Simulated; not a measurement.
# ε₂ of ZnInGaO₄: PBE, r²SCAN and LDA compared

ZnInGaO₄ (space group R3m, No. 160), a = 3.361 Å and c = 26.140 Å. The same cell was run with PBE, r²SCAN and LDA on 8 × 8 × 8 k-points, from independent transitions between the bands. The plot shows ε₂ for a field across the optic axis.

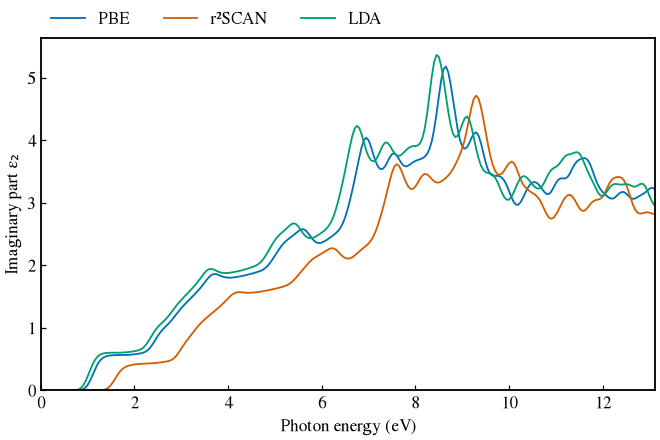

| functional | smallest vertical gap (eV) | ε∞, field across the optic axis |
| --- | --- | --- |
| PBE | 1.07 | 4.81 |
| r²SCAN | 1.53 | 4.22 |
| LDA | 0.98 | 5.01 |

r²SCAN opens the widest vertical gap, 1.53 eV, 0.55 eV more than LDA, and has the lowest ε∞. Moved up by 0.85 eV, the curve of LDA stays within 15 % of the tallest peak from that of r²SCAN. Small bumps can be left over from the k-mesh. Excitons are missing, so measured absorption is stronger near its onset. Local fields are left out. All of these functionals as a rule give too small a gap. Spin–orbit coupling, sizeable for In, isn't included.

Whether ZnInGaO₄ takes this structure at room conditions isn't tested here.

Values given without a source come from calculations.

Measured cost of the runs behind these results (SCF and optical response, ZnInGaO4, 7 atoms, k-mesh 8×8×8, dense mesh 8×8×8), all on 4 threads of Arm Neoverse V1, shared host:

| level | cutoff | wall time |
| --- | --- | --- |
| PBE | 420 eV | 75 s |
| LDA | 420 eV | 76 s |
| r2SCAN | 500 eV | 2 min |
